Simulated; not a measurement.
Geometry relaxation, with input and output: Co (part 1 of 3)

System: Co (slab, 12 atoms in the cell).
Method: DFT, PBE, dispersion d3bj, plane waves, PAW, spin-polarised.

The structure derives from an entry of the Crystallography Open Database. Some settings of this run were made unusual or wrong on purpose. The input holds or restrains some coordinates. Forces given for the steps count only the free coordinates.

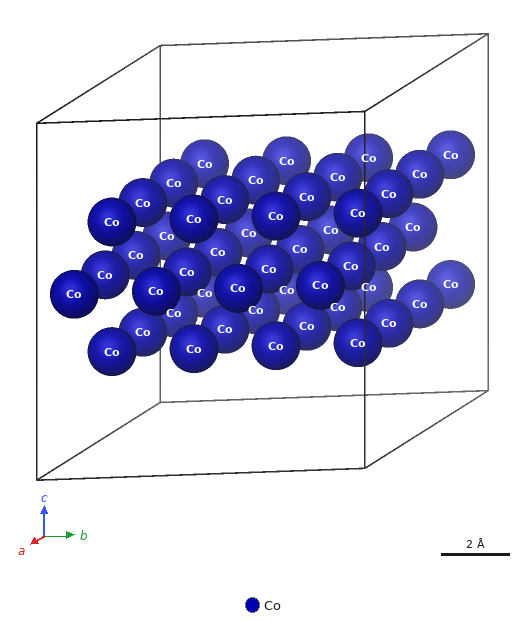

The starting structure (spheres-only view of the 2 × 2 repeat of the cell, with the vacuum cut short, seen slightly off an axis). An atom can appear more than once, as a periodic image.

## The input
```yaml
crystal:
  lattice:
    - [4.9379901185, 0.0, 0.0]
    - [-2.4689950592, 4.2764248862, 0.0]
    - [0.0, 0.0, 20.9931550747]
  atoms:
    - { symbol: Co, position: [0.1666666667, 0.3333333333, 0.4048938794], spin: 1.83 }
    - { symbol: Co, position: [0.1666666667, 0.8333333333, 0.4048938794], spin: 1.83 }
    - { symbol: Co, position: [0.6666666667, 0.3333333333, 0.4048938794], spin: 1.83 }
    - { symbol: Co, position: [0.6666666667, 0.8333333333, 0.4048938794], spin: 1.83 }
    - { symbol: Co, position: [0.3333333333, 0.1666666667, 0.5], spin: 1.83 }
    - { symbol: Co, position: [0.3333333333, 0.6666666667, 0.5], spin: 1.83 }
    - { symbol: Co, position: [0.8333333333, 0.1666666667, 0.5], spin: 1.83 }
    - { symbol: Co, position: [0.8333333333, 0.6666666667, 0.5], spin: 1.83 }
    - { symbol: Co, position: [0.1666666667, 0.3333333333, 0.5951061206], spin: 1.83 }
    - { symbol: Co, position: [0.1666666667, 0.8333333333, 0.5951061206], spin: 1.83 }
    - { symbol: Co, position: [0.6666666667, 0.3333333333, 0.5951061206], spin: 1.83 }
    - { symbol: Co, position: [0.6666666667, 0.8333333333, 0.5951061206], spin: 1.83 }
basis:
  ecutwfc: 420
kpoints:
  mp_grid: { grid: [6, 6, 1] }
hamiltonian:
  xc: pbe
  dispersion: d3bj
scf:
  occupations: { method: gaussian, width: 0.1 }
  max_iter: 50
output:
  forces: true
  eigenvalues: true
magnetization:
  spin_polarized: true
relax:
  adjacent_minimum: "off"
  f_tol: 0.03
  max_steps: 70
  constraints: [{ sites: [0, 1, 2, 3] }]
  max_displacement: 5.0
efield:
  axis: 3
  dipole_correction: true
  ramp_width: 0.04
```

Machine: 4 threads of Intel Xeon (Sapphire Rapids), 32 GiB of memory available, shared host.

Launch command:
```bash
dft run input.yaml --threads 4 --pin off --max-ram 10240MiB --backend cpu --events-out ev --progress --plain --runs-dir out
```

## Log
```
The last accepted step is kept in [file] (removed where the run ends without a failure and the disk answers)
Engine: dft, x86_64-unknown-linux-gnu
Pseudopotentials: kind: paw
Pseudopotential: Co, paw, valence charge 17, recommended cutoff 420 eV (normal), Co.paw
Functional definition: PBE
  parameter kappa = 0.804
  parameter beta = 0.06672455060314922
  exchange = pbe_x(kappa = kappa, mu = beta*pi^2/3)
  correlation = pbe_c(beta = beta)
Crystal: 12 atoms, lattice volume = 443.311 Å³
Basis set: ecut = 420 eV, 8681 PW (Γ), exchange–correlation on 72×72×288 points (8 copies of the dense FFT grid, shifted against one another)
Bands: 136, of which v1, the nominal top of the filled ones, is band 102 counted from 1 (101 counted from 0)
Symmetry: 24 space group operations
k-points: 7 of 36 (time reversal used)
Non-local potential: Co, projectors of the file, l = 0: 3, l = 1: 2, l = 2: 3, l = 3: 1
PAW form: soft (Blöchl's): semilocal exchange-correlation on the pseudo side does not see the compensation charge
PAW one-centre angular grid: Co, 590 points (default); XC on 64 Gauss nodes
Initial density: superposition of atomic densities (neutral atoms: chi_scale 0, normalization atom)
Starting moments: Σ|m| = 21.96 μB on 12 of 12 sites
Initial wavefunctions: pseudopotential atomic-orbital guess
Functional: x = pbe(κ = 0.804, μ = 0.2195149727645171), c = pbe(β = 0.06672455060314922)
SCF iter   1: F=—  HF=-61505.821503 eV  |F-HF|=—  |Δ(HF+E_count)|=         —  Δρ=4.41e-2 (↑1.11e-2 ↓4.41e-2)  dr2=1.62e1  dr2_m=1.58e0  M=21.224 μB ∫|m|=21.959 μB  β_m=1.00  ethr=3.10e-3  p=0.000 e·Å  D=1.66e-13 V/Å  ΔV_dip=-0.00 eV  dr2_dipole=1.05e-9  V_vac-E_F(+/−)=7.42/7.42 eV  ⟨swp⟩=10.0  Hψ=10216  notcnv=0  defer=59
Mixer restart at iter 1: flushing history
efield: sawtooth ramp at fractional position 0.9800 (placed from the atoms, in the widest stretch of the axis that holds none; the zero of the levels goes with the place), width 0.0400; the density the first Hamiltonian is built on has a dipole p = 0.000 e·Å; the dipole correction subtracts the counter field D = 1.66e-13 V/Å, which shifts the + side's vacuum level by -0.00 eV against the − side's; the planar-averaged density in the ramp window peaks in size at 4.8e-6 e/Å³
preconditioner: auto → LDOS  [metal: Δε(μ)=0.058 eV  Ē_g=7.182 eV  σ=0.100 eV  W_gap=0.31  n_scr=94 (ndim 8)  ℏωp=18.3 eV  f_vac=0.631  D(μ)=13.57/eV (n_scr^D=92)]
spin=Collinear: LDOS preconditioning applied to the charge; magnetization (m = ρ↑ − ρ↓) channel mixes plain (no charge-response kernel on spin).
SCF iter   2: F=—  HF=-61503.740542 eV  |F-HF|=—  |Δ(HF+E_count)|=    2.08e0  Δρ=1.04e-2 (↑1.04e-2 ↓7.79e-3)  dr2=1.82e0  dr2_m=1.68e-1  M=21.084 μB ∫|m|=22.722 μB  β_m=0.34  ethr=3.10e-3  p=-0.000 e·Å  D=-6.59e-6 V/Å  ΔV_dip=0.00 eV  dr2_dipole=1.14e-8  V_vac-E_F(+/−)=6.50/6.50 eV  ⟨swp⟩=2.6  Hψ=3176  notcnv=0  defer=243
density mixer auto → msr1: a metal under ldos (density of states about μ 2.88 of a free-electron gas's, 94 screened modes)
SCF iter   3: F=—  HF=-61507.848100 eV  |F-HF|=—  |Δ(HF+E_count)|=    4.11e0  Δρ=4.58e-3 (↑4.58e-3 ↓4.06e-3)  dr2=3.51e-1  dr2_m=2.89e-2  M=21.121 μB ∫|m|=22.885 μB  β_m=0.47  ethr=8.91e-4  p=-0.000 e·Å  D=-9.77e-6 V/Å  ΔV_dip=0.00 eV  dr2_dipole=2.00e-8  V_vac-E_F(+/−)=5.89/5.89 eV  ⟨swp⟩=2.9  Hψ=3215  notcnv=0  defer=245
SCF iter   4: F=—  HF=-61510.754570 eV  |F-HF|=—  |Δ(HF+E_count)|=    2.91e0  Δρ=3.51e-3 (↑2.71e-3 ↓3.51e-3)  dr2=9.88e-2  dr2_m=1.30e-2  M=21.039 μB ∫|m|=22.954 μB  β_m=0.73  ethr=1.72e-4  p=-0.000 e·Å  D=-8.09e-6 V/Å  ΔV_dip=0.00 eV  dr2_dipole=7.88e-9  V_vac-E_F(+/−)=5.36/5.36 eV  ⟨swp⟩=2.7  Hψ=3682  notcnv=0  defer=245
SCF iter   5: F=—  HF=-61511.360361 eV  |F-HF|=—  |Δ(HF+E_count)|=         —  Δρ=2.95e-3 (↑1.56e-3 ↓2.95e-3)  dr2=5.10e-2  dr2_m=4.22e-3  M=20.872 μB ∫|m|=22.789 μB  β_m=0.73  ethr=4.84e-5  p=-0.000 e·Å  D=-9.66e-7 V/Å  ΔV_dip=0.00 eV  dr2_dipole=1.72e-9  V_vac-E_F(+/−)=5.11/5.11 eV  ⟨swp⟩=2.6  Hψ=3768  notcnv=0  defer=247
SCF iter   6: F=—  HF=-61511.365070 eV  |F-HF|=—  |Δ(HF+E_count)|=   4.71e-3  Δρ=1.59e-3 (↑1.04e-3 ↓1.59e-3)  dr2=2.01e-2  dr2_m=6.82e-4  M=20.825 μB ∫|m|=22.730 μB  β_m=0.72  ethr=2.50e-5  p=-0.000 e·Å  D=-3.19e-6 V/Å  ΔV_dip=0.00 eV  dr2_dipole=4.88e-9  V_vac-E_F(+/−)=5.09/5.09 eV  ⟨swp⟩=2.0  Hψ=2988  notcnv=0  defer=247
SCF iter   7: F=—  HF=-61511.368433 eV  |F-HF|=—  |Δ(HF+E_count)|=   3.36e-3  Δρ=6.01e-4 (↑5.37e-4 ↓6.01e-4)  dr2=3.55e-3  dr2_m=1.24e-4  M=20.822 μB ∫|m|=22.735 μB  β_m=0.78  ethr=9.86e-6  p=0.000 e·Å  D=8.48e-7 V/Å  ΔV_dip=-0.00 eV  dr2_dipole=1.77e-9  V_vac-E_F(+/−)=5.05/5.05 eV  ⟨swp⟩=2.1  Hψ=2926  notcnv=0  defer=247
SCF iter   8: F=—  HF=-61511.371025 eV  |F-HF|=—  |Δ(HF+E_count)|=   2.59e-3  Δρ=1.12e-4 (↑8.26e-5 ↓1.12e-4)  dr2=1.21e-4  dr2_m=1.43e-5  M=20.785 μB ∫|m|=22.710 μB  β_m=0.78  ethr=1.74e-6  p=-0.000 e·Å  D=-9.38e-7 V/Å  ΔV_dip=0.00 eV  dr2_dipole=1.40e-9  V_vac-E_F(+/−)=5.02/5.02 eV  ⟨swp⟩=2.9  Hψ=3561  notcnv=0  defer=247
SCF iter   9: F=—  HF=-61511.371020 eV  |F-HF|=—  |Δ(HF+E_count)|=   5.19e-6  Δρ=1.92e-5 (↑1.92e-5 ↓1.47e-5)  dr2=1.16e-6  dr2_m=8.63e-7  M=20.782 μB ∫|m|=22.713 μB  β_m=0.85  ethr=5.92e-8  p=0.000 e·Å  D=2.12e-6 V/Å  ΔV_dip=-0.00 eV  dr2_dipole=5.04e-10  V_vac-E_F(+/−)=5.01/5.01 eV  ⟨swp⟩=2.5  Hψ=2936  notcnv=0  defer=247
SCF iter  10: F=-61511.371020 eV  HF=-61511.371023 eV  |F-HF|=3.48e-6  |Δ(HF+E_count)|=   3.21e-6  Δρ=2.24e-5 (↑1.29e-5 ↓2.24e-5)  dr2=4.05e-6  dr2_m=2.52e-7  M=20.782 μB ∫|m|=22.714 μB  ethr=5.67e-10  p=-0.000 e·Å  D=-4.39e-6 V/Å  ΔV_dip=0.00 eV  dr2_dipole=2.90e-8  V_vac-E_F(+/−)=5.01/5.01 eV  ⟨swp⟩=12.5  Hψ=10419  notcnv=0
SCF 1 converged in 10 iterations: F = -61511.371020 eV  dr2 = 4.05e-6
  greatest PAW one-centre occupation: 1.001 electrons in one spin orbital (limit 2), on the Co atom at site 3 (counted from 0), in its partial waves of l = 1
relax step   1: F+E_penalty+E_count = -61511.37101958 eV  Δ(F+E_penalty+E_count) = +0.000e0 eV  max|allowed force component| = 7.272e-2 eV/Å  Δτ_max = 0.0000 Å  (10 SCF iters, dr2 threshold 2.25e-5 eV, accepted)
Initial density: handed on by an earlier stage of this run
Starting moments: Σ|m| = 21.96 μB on 12 of 12 sites; this step starts from the density that it was given
Initial wavefunctions: those handed on with the density
iter 1 solved again at ethr=2.22e-6 eV; its pass at ethr=3.10e-3 eV (dr2=4.54e-3 eV) is discarded
SCF iter   1: F=—  HF=-61511.372946 eV  |F-HF|=—  |Δ(HF+E_count)|=         —  Δρ=7.05e-4 (↑5.91e-4 ↓7.05e-4)  dr2=3.62e-3  dr2_m=1.49e-3  M=20.773 μB ∫|m|=22.701 μB  β_m=1.00  ethr=2.22e-6  p=-0.000 e·Å  D=-4.56e-6 V/Å  ΔV_dip=0.00 eV  dr2_dipole=7.40e-4  V_vac-E_F(+/−)=5.00/5.00 eV  ⟨swp⟩=2.6  Hψ=5433  notcnv=0  defer=252
efield: sawtooth ramp at fractional position 0.9800 (handed on by an earlier solve), width 0.0400; the density the first Hamiltonian is built on has a dipole p = -0.000 e·Å; the dipole correction subtracts the counter field D = -4.56e-6 V/Å, which shifts the + side's vacuum level by +0.00 eV against the − side's; the planar-averaged density in the ramp window peaks in size at 4.8e-6 e/Å³
preconditioner: auto → LDOS  [metal: Δε(μ)=0.026 eV  Ē_g=6.762 eV  σ=0.100 eV  W_gap=0.14  n_scr=40 (ndim 8)  ℏωp=18.3 eV  f_vac=0.646  D(μ)=12.90/eV (n_scr^D=80)]
spin=Collinear: LDOS preconditioning applied to the charge; magnetization (m = ρ↑ − ρ↓) channel mixes plain (no charge-response kernel on spin).
SCF iter   2: F=—  HF=-61511.373030 eV  |F-HF|=—  |Δ(HF+E_count)|=   8.41e-5  Δρ=1.47e-4 (↑1.47e-4 ↓1.16e-4)  dr2=3.54e-4  dr2_m=1.05e-5  M=20.774 μB ∫|m|=22.700 μB  β_m=0.31  ethr=1.78e-6  p=0.001 e·Å  D=3.72e-4 V/Å  ΔV_dip=-0.01 eV  dr2_dipole=6.00e-5  V_vac-E_F(+/−)=4.99/5.00 eV  ⟨swp⟩=1.6  Hψ=2081  notcnv=0  defer=252
density mixer auto → msr1: a metal under ldos (density of states about μ 2.76 of a free-electron gas's, 94 screened modes)
SCF iter   3: F=—  HF=-61511.373076 eV  |F-HF|=—  |Δ(HF+E_count)|=   4.59e-5  Δρ=1.38e-4 (↑1.38e-4 ↓7.64e-5)  dr2=6.40e-5  dr2_m=2.72e-5  M=20.772 μB ∫|m|=22.700 μB  β_m=0.51  ethr=1.74e-7  p=0.001 e·Å  D=4.00e-4 V/Å  ΔV_dip=-0.01 eV  dr2_dipole=3.84e-6  V_vac-E_F(+/−)=4.99/5.00 eV  ⟨swp⟩=2.1  Hψ=2588  notcnv=0  defer=252
SCF iter   4: F=—  HF=-61511.373166 eV  |F-HF|=—  |Δ(HF+E_count)|=   8.98e-5  Δρ=7.11e-5 (↑7.11e-5 ↓4.33e-5)  dr2=1.80e-5  dr2_m=8.44e-6  M=20.767 μB ∫|m|=22.695 μB  β_m=0.50  ethr=3.14e-8  p=0.001 e·Å  D=2.31e-4 V/Å  ΔV_dip=-0.00 eV  dr2_dipole=1.92e-6  V_vac-E_F(+/−)=5.00/5.00 eV  ⟨swp⟩=2.3  Hψ=3364  notcnv=0  defer=252
SCF iter   5: F=—  HF=-61511.373177 eV  |F-HF|=—  |Δ(HF+E_count)|=   1.07e-5  Δρ=4.26e-5 (↑2.87e-5 ↓4.26e-5)  dr2=3.85e-6  dr2_m=4.36e-6  M=20.766 μB ∫|m|=22.694 μB  β_m=0.75  ethr=8.80e-9  p=0.000 e·Å  D=1.56e-4 V/Å  ΔV_dip=-0.00 eV  dr2_dipole=7.78e-7  V_vac-E_F(+/−)=5.00/5.00 eV  ⟨swp⟩=2.6  Hψ=2965  notcnv=0  defer=252
SCF iter   6: F=—  HF=-61511.373194 eV  |F-HF|=—  |Δ(HF+E_count)|=   1.73e-5  Δρ=4.40e-5 (↑4.40e-5 ↓1.57e-5)  dr2=5.01e-6  dr2_m=3.09e-6  M=20.764 μB ∫|m|=22.691 μB  β_m=0.88  ethr=1.89e-9  p=0.000 e·Å  D=8.14e-5 V/Å  ΔV_dip=-0.00 eV  dr2_dipole=1.14e-6  V_vac-E_F(+/−)=5.00/5.00 eV  ⟨swp⟩=2.6  Hψ=3602  notcnv=0  defer=252
SCF iter   7: F=—  HF=-61511.373197 eV  |F-HF|=—  |Δ(HF+E_count)|=   3.52e-6  Δρ=2.36e-5 (↑2.36e-5 ↓1.57e-5)  dr2=6.22e-6  dr2_m=8.50e-8  M=20.761 μB ∫|m|=22.688 μB  β_m=0.74  ethr=1.89e-9  p=-0.000 e·Å  D=-4.58e-5 V/Å  ΔV_dip=0.00 eV  dr2_dipole=1.45e-6  V_vac-E_F(+/−)=5.00/5.00 eV  ⟨swp⟩=2.4  Hψ=3368  notcnv=0  defer=252
SCF iter   8: F=—  HF=-61511.373197 eV  |F-HF|=—  |Δ(HF+E_count)|=   2.95e-7  Δρ=1.06e-5 (↑1.06e-5 ↓6.47e-6)  dr2=1.18e-6  dr2_m=3.80e-8  M=20.761 μB ∫|m|=22.689 μB  β_m=0.60  ethr=1.89e-9  p=0.000 e·Å  D=3.68e-6 V/Å  ΔV_dip=-0.00 eV  dr2_dipole=2.04e-7  V_vac-E_F(+/−)=5.00/5.00 eV  ⟨swp⟩=2.6  Hψ=3510  notcnv=0  defer=252
SCF iter   9: F=—  HF=-61511.373197 eV  |F-HF|=—  |Δ(HF+E_count)|=   1.70e-7  Δρ=2.82e-6 (↑2.82e-6 ↓1.03e-6)  dr2=2.82e-8  dr2_m=5.53e-9  M=20.761 μB ∫|m|=22.688 μB  β_m=0.58  ethr=5.81e-10  p=-0.000 e·Å  D=-1.85e-6 V/Å  ΔV_dip=0.00 eV  dr2_dipole=1.50e-9  V_vac-E_F(+/−)=5.00/5.00 eV  ⟨swp⟩=2.1  Hψ=2567  notcnv=0  defer=252
SCF iter  10: F=—  HF=-61511.373197 eV  |F-HF|=—  |Δ(HF+E_count)|=   1.09e-7  Δρ=1.19e-6 (↑1.19e-6 ↓6.47e-7)  dr2=4.86e-9  dr2_m=2.86e-9  M=20.761 μB ∫|m|=22.688 μB  β_m=0.67  ethr=1.38e-11  p=-0.000 e·Å  D=-3.35e-6 V/Å  ΔV_dip=0.00 eV  dr2_dipole=8.36e-10  V_vac-E_F(+/−)=5.00/5.00 eV  ⟨swp⟩=2.3  Hψ=3380  notcnv=0  defer=252
SCF iter  11: F=—  HF=-61511.373197 eV  |F-HF|=—  |Δ(HF+E_count)|=   2.79e-9  Δρ=1.13e-6 (↑1.13e-6 ↓5.58e-7)  dr2=5.60e-9  dr2_m=2.57e-9  M=20.761 μB ∫|m|=22.688 μB  β_m=0.84  ethr=2.38e-12  p=-0.000 e·Å  D=-2.58e-6 V/Å  ΔV_dip=0.00 eV  dr2_dipole=1.36e-9  V_vac-E_F(+/−)=5.00/5.00 eV  ⟨swp⟩=2.6  Hψ=3164  notcnv=0  defer=252
SCF iter  12: F=-61511.373197 eV  HF=-61511.373197 eV  |F-HF|=4.07e-9  |Δ(HF+E_count)|=   1.36e-8  Δρ=1.79e-6 (↑6.32e-7 ↓1.79e-6)  dr2=1.27e-8  dr2_m=3.64e-9  M=20.761 μB ∫|m|=22.688 μB  ethr=2.38e-12  p=0.000 e·Å  D=1.00e-6 V/Å  ΔV_dip=-0.00 eV  dr2_dipole=6.25e-11  V_vac-E_F(+/−)=5.00/5.00 eV  ⟨swp⟩=9.1  Hψ=8800  notcnv=0
SCF 2 converged in 12 iterations: F = -61511.373197 eV  dr2 = 1.27e-8
  greatest PAW one-centre occupation: 1.001 electrons in one spin orbital (limit 2), on the Co atom at site 11 (counted from 0), in its partial waves of l = 1
relax step   2: F+E_penalty+E_count = -61511.37319736 eV  Δ(F+E_penalty+E_count) = -2.178e-3 eV  max|allowed force component| = 4.268e-2 eV/Å  Δτ_max = 0.0094 Å  (12 SCF iters, accepted)
```

Timing: the run behind this (12 atoms in its input) took 59 s of wall time on 4 threads of Intel Xeon Platinum 8488C (Sapphire Rapids). The machine was shared, and the program was a development build.
